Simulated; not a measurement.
# Where the states of Cs₂TiF₆ lie

Cs₂TiF₆ (space group P3̄m1, No. 164), a = 6.213 Å and c = 5.004 Å. Computed with PBE (a plane-wave cutoff of 420 eV and 3 × 3 × 6 k-points); the density of states was taken on 12 × 12 × 8 k-points. The curves are smoothed (Gaussian, σ = 0.1 eV). Zero is the top of the valence band. Much of the empty weight without a curve is what the projection leaves unassigned; part of that should be Cs 5d, which it lacks.

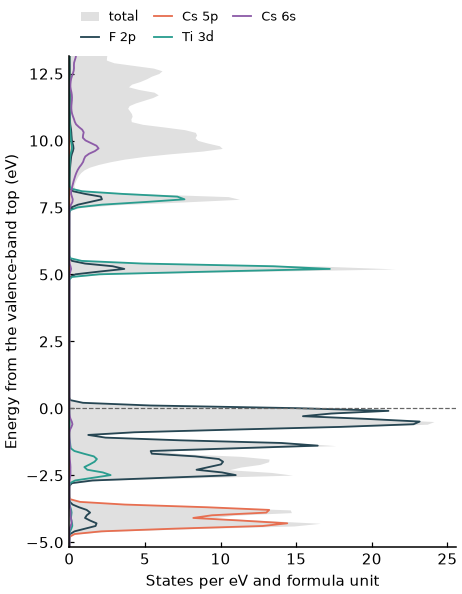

**What are the lowest empty states made of?** Mainly Ti 3d (80 %) with F 2p (17 %), counted over 1.5 eV from the edge.

**Which shell gives the states between −4.6 and −3.6 eV, and how many electrons per formula unit do they hold?** Mostly Cs 5p (88 %); 12 electrons.

**What are the highest filled states made of?** Nearly all F 2p (97 %), counted over the uppermost 1 eV.

**Where in the plot is the highest peak of filled states, and what makes it?** Near −0.5 eV; almost purely F 2p (96 %).

PBE as a rule gives too small a gap. Spin–orbit coupling is left out; it splits the Cs 5p level in two, over 1 eV apart.

Run time: 39 s on 4 threads of Intel Xeon at 2.60GHz (Ice Lake), shared host (SCF, bands and DOS, PBE, spin-polarised, Cs2TiF6, 9 atoms, k-mesh 3×3×6, cutoff 420 eV, dense mesh 12×12×8).
